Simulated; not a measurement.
# Geometry relaxation, with input and output: AgSi53 (part 1 of 4)

System: AgSi53 (defect cell, 54 atoms in the cell).
Method: DFT PBE, scalar-relativistic, plane waves, PAW, spin-polarised.

The structure derives from an entry of the Crystallography Open Database. Figures and captions count atoms from 1; the log counts them from 0 in places.

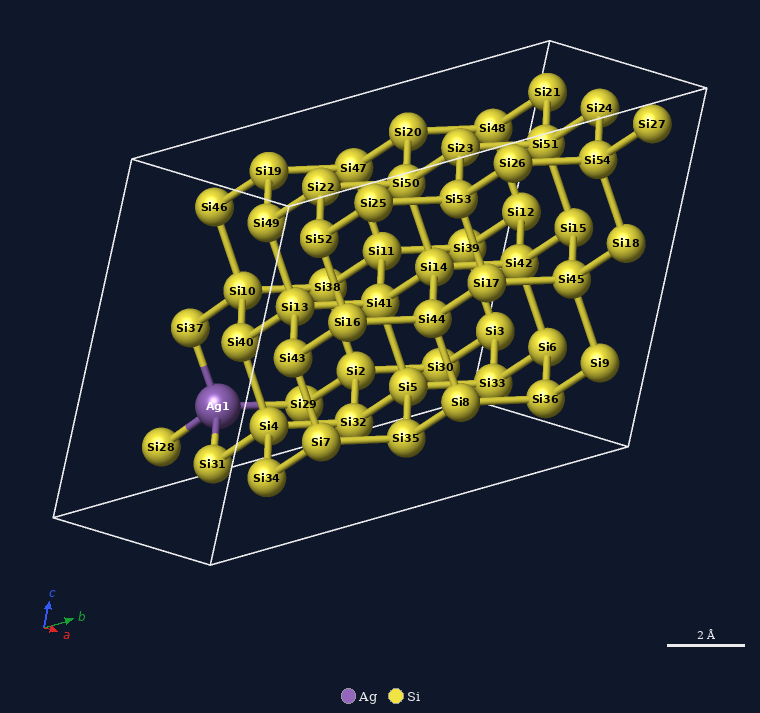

Fig. 1: The input geometry (ball-and-stick view of the cell of the calculation, seen slightly off an axis; atoms are numbered from 1 in the order of the input). Near neighbours in the crystal (not all of them lie inside the picture): Ag has 4 Si at 2.22 to 2.45 Å; Si has 4 Si at 2.27 to 2.47 Å; Si has 1 Ag at 2.22 to 2.45 Å and 3 Si at 2.27 to 2.47 Å.

**Input file**
```yaml
crystal:
  lattice:
    - [8.2045149779, 0.0, 8.2045149779]
    - [8.2045149779, 8.2045149779, 0.0]
    - [0.0, 8.2045149779, 8.2045149779]
  atoms:
    - { symbol: Ag, position: [0.2444418191, 0.2534259922, 0.2593486328], spin: 0.2 }
    - { symbol: Si, position: [0.25, 0.5833333333, 0.25] }
    - { symbol: Si, position: [0.25, 0.9166666667, 0.25] }
    - { symbol: Si, position: [0.5833333333, 0.25, 0.25] }
    - { symbol: Si, position: [0.5833333333, 0.5833333333, 0.25] }
    - { symbol: Si, position: [0.5833333333, 0.9166666667, 0.25] }
    - { symbol: Si, position: [0.9166666667, 0.25, 0.25] }
    - { symbol: Si, position: [0.9166666667, 0.5833333333, 0.25] }
    - { symbol: Si, position: [0.9166666667, 0.9166666667, 0.25] }
    - { symbol: Si, position: [0.25, 0.25, 0.5833333333] }
    - { symbol: Si, position: [0.25, 0.5833333333, 0.5833333333] }
    - { symbol: Si, position: [0.25, 0.9166666667, 0.5833333333] }
    - { symbol: Si, position: [0.5833333333, 0.25, 0.5833333333] }
    - { symbol: Si, position: [0.5833333333, 0.5833333333, 0.5833333333] }
    - { symbol: Si, position: [0.5833333333, 0.9166666667, 0.5833333333] }
    - { symbol: Si, position: [0.9166666667, 0.25, 0.5833333333] }
    - { symbol: Si, position: [0.9166666667, 0.5833333333, 0.5833333333] }
    - { symbol: Si, position: [0.9166666667, 0.9166666667, 0.5833333333] }
    - { symbol: Si, position: [0.25, 0.25, 0.9166666667] }
    - { symbol: Si, position: [0.25, 0.5833333333, 0.9166666667] }
    - { symbol: Si, position: [0.25, 0.9166666667, 0.9166666667] }
    - { symbol: Si, position: [0.5833333333, 0.25, 0.9166666667] }
    - { symbol: Si, position: [0.5833333333, 0.5833333333, 0.9166666667] }
    - { symbol: Si, position: [0.5833333333, 0.9166666667, 0.9166666667] }
    - { symbol: Si, position: [0.9166666667, 0.25, 0.9166666667] }
    - { symbol: Si, position: [0.9166666667, 0.5833333333, 0.9166666667] }
    - { symbol: Si, position: [0.9166666667, 0.9166666667, 0.9166666667] }
    - { symbol: Si, position: [0.1772806531, 0.1606597455, 0.1675880213], spin: 0.2 }
    - { symbol: Si, position: [0.1563157164, 0.5098086407, 0.1681607664], spin: 0.2 }
    - { symbol: Si, position: [0.1666666667, 0.8333333333, 0.1666666667] }
    - { symbol: Si, position: [0.5021234115, 0.1627910527, 0.1624248238], spin: 0.2 }
    - { symbol: Si, position: [0.5, 0.5, 0.1666666667] }
    - { symbol: Si, position: [0.5, 0.8333333333, 0.1666666667] }
    - { symbol: Si, position: [0.8333333333, 0.1666666667, 0.1666666667] }
    - { symbol: Si, position: [0.8333333333, 0.5, 0.1666666667] }
    - { symbol: Si, position: [0.8333333333, 0.8333333333, 0.1666666667] }
    - { symbol: Si, position: [0.1644764948, 0.1734874174, 0.4937264379], spin: 0.2 }
    - { symbol: Si, position: [0.1666666667, 0.5, 0.5] }
    - { symbol: Si, position: [0.1666666667, 0.8333333333, 0.5] }
    - { symbol: Si, position: [0.5, 0.1666666667, 0.5] }
    - { symbol: Si, position: [0.5, 0.5, 0.5] }
    - { symbol: Si, position: [0.5, 0.8333333333, 0.5] }
    - { symbol: Si, position: [0.8333333333, 0.1666666667, 0.5] }
    - { symbol: Si, position: [0.8333333333, 0.5, 0.5] }
    - { symbol: Si, position: [0.8333333333, 0.8333333333, 0.5] }
    - { symbol: Si, position: [0.1666666667, 0.1666666667, 0.8333333333] }
    - { symbol: Si, position: [0.1666666667, 0.5, 0.8333333333] }
    - { symbol: Si, position: [0.1666666667, 0.8333333333, 0.8333333333] }
    - { symbol: Si, position: [0.5, 0.1666666667, 0.8333333333] }
    - { symbol: Si, position: [0.5, 0.5, 0.8333333333] }
    - { symbol: Si, position: [0.5, 0.8333333333, 0.8333333333] }
    - { symbol: Si, position: [0.8333333333, 0.1666666667, 0.8333333333] }
    - { symbol: Si, position: [0.8333333333, 0.5, 0.8333333333] }
    - { symbol: Si, position: [0.8333333333, 0.8333333333, 0.8333333333] }
  host:
    lattice:
      - [0.0, 2.734838326, 2.734838326]
      - [2.734838326, 0.0, 2.734838326]
      - [2.734838326, 2.734838326, 0.0]
    atoms:
      - { symbol: Si, position: [0.75, 0.75, 0.75] }
      - { symbol: Si, position: [0.5, 0.5, 0.5] }
basis:
  ecutwfc: 420
  xc_grid: 2
kpoints:
  mp_grid: { grid: [2, 2, 2], shift: [0.0, 0.0, 0.0] }
hamiltonian:
  xc: pbe
scf:
  occupations: { method: gaussian, width: 0.01 }
output:
  forces: true
  stress: false
  eigenvalues: true
  populations: true
  charged_corrections:
    defect_position: [0.25, 0.25, 0.25]
    epsilon: [[12.9813, 0.0, 0.0], [0.0, 12.9813, 0.0], [0.0, 0.0, 12.9813]]
  write_density: true
  write_potential: true
  elf: true
  volumetric_format: npy
magnetization:
  spin_polarized: true
relax:
  adjacent_minimum: "off"
  f_tol: 0.025
  max_steps: 60
```

Command:
```bash
dft run input.yaml --threads 4 --pin off --max-ram 10240MiB --backend cpu --events-out ev --progress --plain --runs-dir out
```

**The program's output**
```
Engine: dft, x86_64-unknown-linux-gnu
Pseudopotentials: kind: paw
Pseudopotential: Ag, paw, valence charge 19, recommended cutoff 420 eV (normal), Ag.paw
Pseudopotential: Si, paw, valence charge 4, recommended cutoff 420 eV (normal), Si.paw
Functional definition: PBE
  parameter kappa = 0.804
  parameter beta = 0.06672455060314922
  exchange = pbe_x(kappa = kappa, mu = beta*pi^2/3)
  correlation = pbe_c(beta = beta)
Crystal: 54 atoms, lattice volume = 1104.559 Å³
Basis set: ecut = 420 eV, 21595 PW (Γ), exchange–correlation on 160×160×160 points (8 copies of the dense FFT grid, shifted against one another)
Bands: 170, of which v1, the nominal top of the filled ones, is band 116 counted from 1 (115 counted from 0)
Symmetry: 1 space group operations
Space group: P1 (ITA 1), of the structure as read, at distance tolerance 1.0e-4 Å
Magnetic group: BNS 1.1 (UNI 1), of the structure as read, at distance tolerance 1.0e-4 Å
k-points: 8
Non-local potential: Ag, projectors of the file, l = 0: 3, l = 1: 2, l = 2: 2, l = 3: 1
Non-local potential: Si, projectors of the file, l = 0: 2, l = 1: 2, l = 2: 2
PAW form: soft (Blöchl's): semilocal exchange-correlation on the pseudo side does not see the compensation charge
PAW one-centre angular grid: Ag, 590 points (default); XC on 64 Gauss nodes
PAW one-centre angular grid: Si, 110 points (default); XC on 64 Gauss nodes
Initial density: superposition of atomic densities (chi_scale 0.1, normalization cell)
Starting moments: Σ|m| = 1 μB on 5 of 54 sites
Initial wavefunctions: pseudopotential atomic-orbital guess
Functional: x = pbe(κ = 0.804, μ = 0.2195149727645171), c = pbe(β = 0.06672455060314922)
SCF iter   1: F=—  HF=-41291.156345 eV  |F-HF|=—  |Δ(HF+E_count)|=         —  Δρ=2.55e-2 (↑2.55e-2 ↓2.45e-2)  dr2=2.96e1  dr2_m=2.20e-2  M=0.500 μB ∫|m|=0.551 μB  β_m=0.30  ethr=3.10e-3  ⟨swp⟩=6.5  Hψ=12428  notcnv=0  defer=446
preconditioner: auto → Resta (q_TF=auto, 2.102 Å⁻¹)  ε∞=5.5  [insulator: Δε(μ)=0.049 eV  Ē_g=7.836 eV  σ=0.010 eV  W_gap=1.00  n_scr=168 (ndim 8)  ℏωp=16.7 eV  f_vac=0.000  D(μ)=0.04/eV (n_scr^D=0)  ε∞_Penn≈5.5]
spin=Collinear: Resta preconditioning applied to the charge; magnetization (m = ρ↑ − ρ↓) channel mixes plain (no charge-response kernel on spin).
SCF iter   2: F=—  HF=-41287.822662 eV  |F-HF|=—  |Δ(HF+E_count)|=    3.33e0  Δρ=1.67e-2 (↑1.67e-2 ↓1.66e-2)  dr2=1.13e1  dr2_m=1.58e-2  M=0.510 μB ∫|m|=0.544 μB  β_m=0.30  ethr=3.10e-3  ⟨swp⟩=2.7  Hψ=5116  notcnv=0  defer=619
SCF iter   3: F=—  HF=-41286.004627 eV  |F-HF|=—  |Δ(HF+E_count)|=    1.82e0  Δρ=8.82e-3 (↑8.73e-3 ↓8.82e-3)  dr2=3.34e0  dr2_m=9.40e-3  M=0.471 μB ∫|m|=0.501 μB  β_m=0.30  ethr=3.10e-3  ⟨swp⟩=1.0  Hψ=2992  notcnv=0  defer=745
SCF iter   4: F=—  HF=-41285.393353 eV  |F-HF|=—  |Δ(HF+E_count)|=   6.11e-1  Δρ=1.85e-3 (↑1.62e-3 ↓1.85e-3)  dr2=1.32e-1  dr2_m=6.78e-3  M=0.326 μB ∫|m|=0.365 μB  β_m=0.30  ethr=1.45e-3  ⟨swp⟩=3.0  Hψ=4004  notcnv=0  defer=756
SCF iter   5: F=—  HF=-41285.421659 eV  |F-HF|=—  |Δ(HF+E_count)|=   2.83e-2  Δρ=1.22e-3 (↑1.22e-3 ↓1.12e-3)  dr2=4.42e-2  dr2_m=3.47e-3  M=0.337 μB ∫|m|=0.369 μB  β_m=0.30  ethr=5.71e-5  ⟨swp⟩=2.6  Hψ=3336  notcnv=0  defer=756
SCF iter   6: F=—  HF=-41285.467074 eV  |F-HF|=—  |Δ(HF+E_count)|=   4.54e-2  Δρ=6.48e-4 (↑6.48e-4 ↓4.45e-4)  dr2=8.59e-3  dr2_m=1.75e-3  M=0.353 μB ∫|m|=0.379 μB  β_m=0.30  ethr=1.92e-5  ⟨swp⟩=3.0  Hψ=4044  notcnv=0  defer=756
SCF iter   7: F=—  HF=-41285.473618 eV  |F-HF|=—  |Δ(HF+E_count)|=   6.54e-3  Δρ=4.69e-4 (↑2.96e-4 ↓4.69e-4)  dr2=1.18e-3  dr2_m=1.23e-3  M=0.301 μB ∫|m|=0.330 μB  β_m=0.30  ethr=3.72e-6  ⟨swp⟩=2.4  Hψ=4011  notcnv=0  defer=756
SCF iter   8: F=—  HF=-41285.474455 eV  |F-HF|=—  |Δ(HF+E_count)|=   8.37e-4  Δρ=2.82e-4 (↑2.82e-4 ↓2.76e-4)  dr2=2.31e-4  dr2_m=7.51e-4  M=0.283 μB ∫|m|=0.311 μB  β_m=0.30  ethr=5.12e-7  ⟨swp⟩=2.0  Hψ=3977  notcnv=0  defer=756
Mixer restart at iter 8: flushing history
spin-set hold released at iteration 8 (site moments contracting): the magnetisation degrees of freedom join the quasi-Newton model from the next iteration; the mixer history was flushed
SCF iter   9: F=—  HF=-41285.474796 eV  |F-HF|=—  |Δ(HF+E_count)|=   3.41e-4  Δρ=2.22e-4 (↑2.22e-4 ↓2.19e-4)  dr2=1.41e-4  dr2_m=4.70e-4  M=0.268 μB ∫|m|=0.294 μB  β_m=0.65  ethr=1.00e-7  ⟨swp⟩=2.0  Hψ=3096  notcnv=0  defer=756
SCF iter  10: F=—  HF=-41285.475511 eV  |F-HF|=—  |Δ(HF+E_count)|=   7.15e-4  Δρ=4.34e-5 (↑2.04e-5 ↓4.34e-5)  dr2=5.62e-5  dr2_m=6.73e-6  M=0.250 μB ∫|m|=0.269 μB  β_m=0.63  ethr=6.09e-8  ⟨swp⟩=3.1  Hψ=4316  notcnv=0  defer=756
SCF iter  11: F=—  HF=-41285.475506 eV  |F-HF|=—  |Δ(HF+E_count)|=   5.19e-6  Δρ=1.70e-5 (↑1.55e-5 ↓1.70e-5)  dr2=3.71e-6  dr2_m=2.22e-6  M=0.250 μB ∫|m|=0.269 μB  β_m=0.77  ethr=6.76e-9  ⟨swp⟩=18.7  Hψ=26865  notcnv=0
SCF iter  12: F=—  HF=-41285.475512 eV  |F-HF|=—  |Δ(HF+E_count)|=   6.01e-6  Δρ=9.99e-6 (↑9.99e-6 ↓8.67e-6)  dr2=2.59e-6  dr2_m=4.53e-7  M=0.250 μB ∫|m|=0.268 μB  β_m=0.71  ethr=1.60e-9  ⟨swp⟩=11.6  Hψ=19528  notcnv=0
SCF iter  13: F=—  HF=-41285.475513 eV  |F-HF|=—  |Δ(HF+E_count)|=   9.62e-7  Δρ=3.43e-6 (↑3.17e-6 ↓3.43e-6)  dr2=1.59e-7  dr2_m=8.63e-8  M=0.250 μB ∫|m|=0.268 μB  β_m=0.78  ethr=1.12e-9  ⟨swp⟩=10.1  Hψ=17592  notcnv=0
SCF iter  14: F=-41285.475513 eV  HF=-41285.475513 eV  |F-HF|=3.46e-9  |Δ(HF+E_count)|=   3.60e-7  Δρ=6.14e-7 (↑5.41e-7 ↓6.14e-7)  dr2=1.04e-8  dr2_m=2.29e-9  M=0.250 μB ∫|m|=0.268 μB  ethr=6.90e-11  ⟨swp⟩=9.2  Hψ=15175  notcnv=0
SCF 1 converged in 14 iterations: F = -41285.475513 eV  dr2 = 1.04e-8
  greatest PAW one-centre occupation: 1.001 electrons in one spin orbital (limit 2), on the Ag atom at site 0 (counted from 0), in its partial waves of l = 0
relax step   1: F+E_penalty+E_count = -41285.47551332 eV  Δ(F+E_penalty+E_count) = +0.000e0 eV  max|allowed force component| = 1.792e0 eV/Å  Δτ_max = 0.0000 Å  (14 SCF iters, dr2 threshold 1.56e-5 eV, accepted)
Initial density: handed on by an earlier stage of this run
Starting moments: Σ|m| = 1 μB on 5 of 54 sites; this step starts from the density that it was given
Initial wavefunctions: those handed on with the density
iter 1 solved again at ethr=2.68e-5 eV; its pass at ethr=3.10e-3 eV (dr2=6.20e-2 eV) is discarded
SCF iter   1: F=—  HF=-41285.848430 eV  |F-HF|=—  |Δ(HF+E_count)|=         —  Δρ=1.14e-3 (↑1.11e-3 ↓1.14e-3)  dr2=6.40e-2  dr2_m=3.19e-4  M=0.250 μB ∫|m|=0.270 μB  β_m=0.30  ethr=2.68e-5  ⟨swp⟩=2.0  Hψ=8512  notcnv=0  defer=756
preconditioner: auto → Resta (q_TF=auto, 2.102 Å⁻¹)  ε∞=5.6  [insulator: Δε(μ)=0.019 eV  Ē_g=7.810 eV  σ=0.010 eV  W_gap=0.83  n_scr=168 (ndim 8)  ℏωp=16.7 eV  f_vac=0.000  D(μ)=6.37/eV (n_scr^D=14)  ε∞_Penn≈5.6]
spin=Collinear: Resta preconditioning applied to the charge; magnetization (m = ρ↑ − ρ↓) channel mixes plain (no charge-response kernel on spin).
SCF iter   2: F=—  HF=-41285.839157 eV  |F-HF|=—  |Δ(HF+E_count)|=   9.27e-3  Δρ=7.28e-4 (↑7.06e-4 ↓7.28e-4)  dr2=2.31e-2  dr2_m=1.62e-4  M=0.250 μB ∫|m|=0.269 μB  β_m=0.50  ethr=2.68e-5  ⟨swp⟩=2.0  Hψ=3089  notcnv=0  defer=756
SCF iter   3: F=—  HF=-41285.835281 eV  |F-HF|=—  |Δ(HF+E_count)|=   3.88e-3  Δρ=2.50e-4 (↑2.39e-4 ↓2.50e-4)  dr2=2.11e-3  dr2_m=1.77e-5  M=0.250 μB ∫|m|=0.269 μB  β_m=0.53  ethr=9.98e-6  ⟨swp⟩=2.9  Hψ=3273  notcnv=0  defer=756
SCF iter   4: F=—  HF=-41285.835248 eV  |F-HF|=—  |Δ(HF+E_count)|=   3.27e-5  Δρ=6.98e-5 (↑6.98e-5 ↓6.88e-5)  dr2=1.93e-4  dr2_m=1.70e-6  M=0.250 μB ∫|m|=0.269 μB  β_m=0.72  ethr=9.13e-7  ⟨swp⟩=2.1  Hψ=3747  notcnv=0  defer=756
SCF iter   5: F=-41285.835270 eV  HF=-41285.835268 eV  |F-HF|=1.45e-6  |Δ(HF+E_count)|=   2.00e-5  Δρ=1.27e-5 (↑1.21e-5 ↓1.27e-5)  dr2=9.57e-6  dr2_m=9.85e-8  M=0.250 μB ∫|m|=0.269 μB  ethr=4.33e-8  ⟨swp⟩=17.7  Hψ=25755  notcnv=0
SCF 2 converged in 5 iterations: F = -41285.835270 eV  dr2 = 9.57e-6
[... from here on the iterations of each SCF are left out, up to the last one ...]
relax step   2: F+E_penalty+E_count = -41285.83526961 eV  Δ(F+E_penalty+E_count) = -3.598e-1 eV  max|allowed force component| = 5.614e-1 eV/Å  Δτ_max = 0.0986 Å  (5 SCF iters, dr2 threshold 1.00e-4 eV, accepted)
preconditioner: auto → Resta (q_TF=auto, 2.102 Å⁻¹)  ε∞=5.6  [insulator: Δε(μ)=0.036 eV  Ē_g=7.799 eV  σ=0.010 eV  W_gap=0.99  n_scr=168 (ndim 8)  ℏωp=16.7 eV  f_vac=0.000  D(μ)=0.77/eV (n_scr^D=0)  ε∞_Penn≈5.6]
spin=Collinear: Resta preconditioning applied to the charge; magnetization (m = ρ↑ − ρ↓) channel mixes plain (no charge-response kernel on spin).
SCF 3 converged in 7 iterations: F = -41285.894111 eV  dr2 = 1.45e-7
relax step   3: F+E_penalty+E_count = -41285.89411101 eV  Δ(F+E_penalty+E_count) = -5.884e-2 eV  max|allowed force component| = 4.000e-2 eV/Å  Δτ_max = 0.0661 Å  (7 SCF iters, dr2 threshold 1.97e-5 eV, accepted)
preconditioner: auto → Resta (q_TF=auto, 2.102 Å⁻¹)  ε∞=5.6  [insulator: Δε(μ)=0.044 eV  Ē_g=7.796 eV  σ=0.010 eV  W_gap=1.00  n_scr=168 (ndim 8)  ℏωp=16.7 eV  f_vac=0.000  D(μ)=0.17/eV (n_scr^D=0)  ε∞_Penn≈5.6]
spin=Collinear: Resta preconditioning applied to the charge; magnetization (m = ρ↑ − ρ↓) channel mixes plain (no charge-response kernel on spin).
SCF 4 converged in 7 iterations: F = -41285.888612 eV  dr2 = 7.38e-9
relax step   4: F+E_penalty+E_count = -41285.88861225 eV  Δ(F+E_penalty+E_count) = +5.499e-3 eV  max|allowed force component| = 1.259e-1 eV/Å  Δτ_max = 0.0337 Å  (7 SCF iters, rejected (line search))
SCF iter   1: F=—  HF=-41285.895151 eV  |F-HF|=—  |Δ(HF+E_count)|=         —  Δρ=4.97e-4 (↑4.97e-4 ↓4.95e-4)  dr2=8.05e-3  dr2_m=1.67e-5  M=0.250 μB ∫|m|=0.275 μB  β_m=0.30  ethr=3.50e-5  ⟨swp⟩=3.4  Hψ=6169  notcnv=0  defer=756
preconditioner: auto → Resta (q_TF=auto, 2.102 Å⁻¹)  ε∞=5.6  [insulator: Δε(μ)=0.047 eV  Ē_g=7.796 eV  σ=0.010 eV  W_gap=1.00  n_scr=168 (ndim 8)  ℏωp=16.7 eV  f_vac=0.000  D(μ)=0.11/eV (n_scr^D=0)  ε∞_Penn≈5.6]
spin=Collinear: Resta preconditioning applied to the charge; magnetization (m = ρ↑ − ρ↓) channel mixes plain (no charge-response kernel on spin).
SCF iter   2: F=—  HF=-41285.894655 eV  |F-HF|=—  |Δ(HF+E_count)|=   4.96e-4  Δρ=3.65e-4 (↑3.65e-4 ↓3.65e-4)  dr2=4.13e-3  dr2_m=8.89e-6  M=0.250 μB ∫|m|=0.275 μB  β_m=0.65  ethr=3.48e-6  ⟨swp⟩=1.0  Hψ=3136  notcnv=0  defer=756
SCF iter   3: F=—  HF=-41285.894250 eV  |F-HF|=—  |Δ(HF+E_count)|=   4.05e-4  Δρ=4.65e-5 (↑4.62e-5 ↓4.65e-5)  dr2=9.00e-5  dr2_m=1.33e-7  M=0.250 μB ∫|m|=0.274 μB  β_m=0.65  ethr=1.79e-6  ⟨swp⟩=2.1  Hψ=2969  notcnv=0  defer=756
SCF iter   4: F=—  HF=-41285.894698 eV  |F-HF|=—  |Δ(HF+E_count)|=   4.48e-4  Δρ=2.07e-5 (↑2.07e-5 ↓2.04e-5)  dr2=2.05e-5  dr2_m=1.67e-8  M=0.250 μB ∫|m|=0.274 μB  β_m=0.59  ethr=3.90e-8  ⟨swp⟩=2.0  Hψ=3804  notcnv=0  defer=756
SCF iter   5: F=—  HF=-41285.894696 eV  |F-HF|=—  |Δ(HF+E_count)|=   2.27e-6  Δρ=5.74e-6 (↑5.74e-6 ↓5.51e-6)  dr2=1.31e-6  dr2_m=5.24e-9  M=0.250 μB ∫|m|=0.274 μB  β_m=0.79  ethr=8.88e-9  ⟨swp⟩=2.0  Hψ=3716  notcnv=0  defer=756
SCF iter   6: F=—  HF=-41285.894696 eV  |F-HF|=—  |Δ(HF+E_count)|=   6.53e-7  Δρ=1.62e-6 (↑1.30e-6 ↓1.62e-6)  dr2=1.95e-7  dr2_m=1.83e-9  M=0.250 μB ∫|m|=0.274 μB  β_m=0.80  ethr=5.66e-10  ⟨swp⟩=2.0  Hψ=3129  notcnv=0  defer=756
SCF iter   7: F=-41285.894697 eV  HF=-41285.894696 eV  |F-HF|=4.53e-9  |Δ(HF+E_count)|=   4.84e-8  Δρ=4.34e-7 (↑4.34e-7 ↓4.31e-7)  dr2=1.28e-8  dr2_m=3.35e-11  M=0.250 μB ∫|m|=0.274 μB  ethr=4.33e-11  ⟨swp⟩=15.6  Hψ=20043  notcnv=0
SCF 5 converged in 7 iterations: F = -41285.894697 eV  dr2 = 1.28e-8
relax step   5: F+E_penalty+E_count = -41285.89469650 eV  Δ(F+E_penalty+E_count) = -5.855e-4 eV  max|allowed force component| = 7.144e-3 eV/Å  Δτ_max = 0.0079 Å  (7 SCF iters, accepted)
```

Cost: a run of the PBE relaxation behind this (54 atoms in its input) took 15 min (wall time) on 4 threads of AMD EPYC (Zen 3), with a peak memory of 5.6 GiB. The machine was shared with other jobs. The program was a development build.
